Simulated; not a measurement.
# Neighbours in Hg, shell by shell

Hg (space group R3̄m, No. 166); a = 3.745 Å and c = 6.525 Å. Cell and atoms were relaxed with r²SCAN.

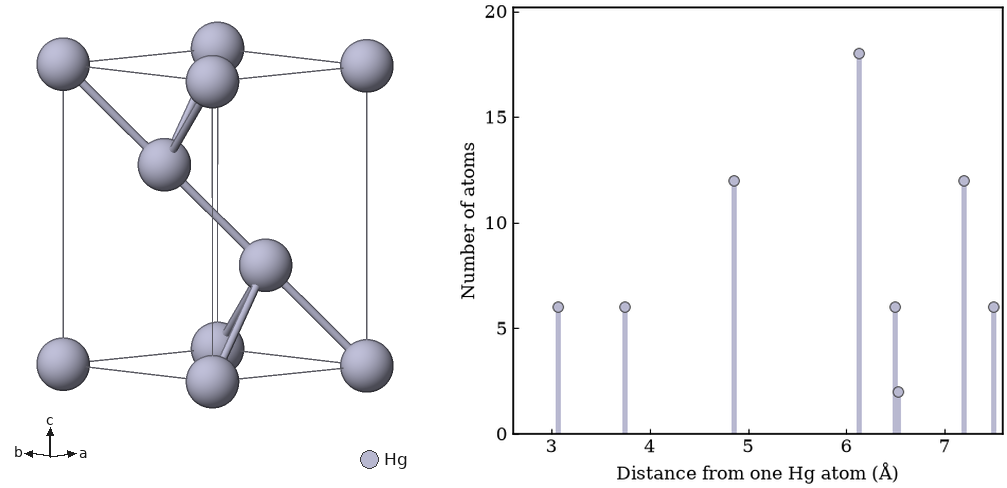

Counting outward from one Hg, the atoms come in shells: 6 Hg at 3.07 Å, 6 Hg at 3.74 Å, 12 Hg at 4.85 Å and 18 Hg at 6.12 Å. A pair distribution function has its peaks at these distances, each broadened by the atoms' motion.

```
distance (Å)  element  atoms
       3.067       Hg      6
       3.745       Hg      6
       4.849       Hg     12
       6.124       Hg     18
       6.486       Hg      6
       6.525       Hg      2
       7.186       Hg     12
       7.490       Hg      6
```

The run (cell relaxation, r2SCAN, Hg, 1 atom, k-mesh 14×14×14, cutoff 500 eV) took 4 min on 1 thread of Arm Neoverse V2, shared host.
